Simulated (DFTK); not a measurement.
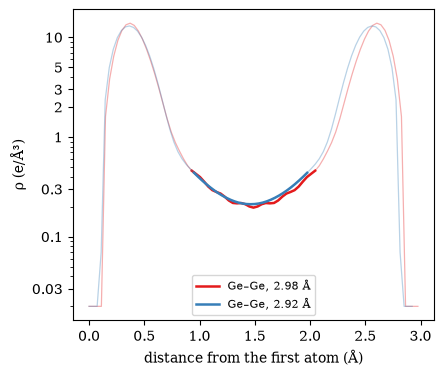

Ge. Valence charge density (pseudo) along straight lines between neighbouring atoms. Thin, pale parts lie inside the atomic spheres.

Space group Cmcm; a structure from a database of computed crystals, not necessarily the ambient phase; computed pressure about 4 GPa in this cell.

All numbers below come from Kohn-Sham DFT of a periodic cell, PBE, dojo.nc.sr.PBE.v0_4_1.standard.upf in DFTK 0.8.2.

In a pseudopotential calculation such maps are meaningful between the atoms, not at the nuclei.

```yaml
crystal:
  lattice:
    - [2.97611, 0.00000, 0.00000]
    - [0.00000, 5.18938, 0.00000]
    - [0.00000, 0.00000, 4.72760]
  atoms:
    - { symbol: Ge, position: [0.00000, 0.66655, 0.75000] }
    - { symbol: Ge, position: [0.50000, 0.16655, 0.75000] }
    - { symbol: Ge, position: [0.00000, 0.33345, 0.25000] }
    - { symbol: Ge, position: [0.50000, 0.83345, 0.25000] }
```

Q: Compare the contacts.

A: Ge–Ge (2.98 Å): ρ is about 0.2 e/Å³ halfway.
Ge–Ge (2.92 Å): the density is about 0.21 e/Å³ at the midpoint.

Cost: the PBE single point behind this (2 atoms in its input) needed 13 min of wall time on one thread of Intel Xeon Platinum 8259CL (Skylake/Cascade Lake). Launch command: `julia --threads=1 run.jl`. The host was shared with other jobs, which can slow a run.
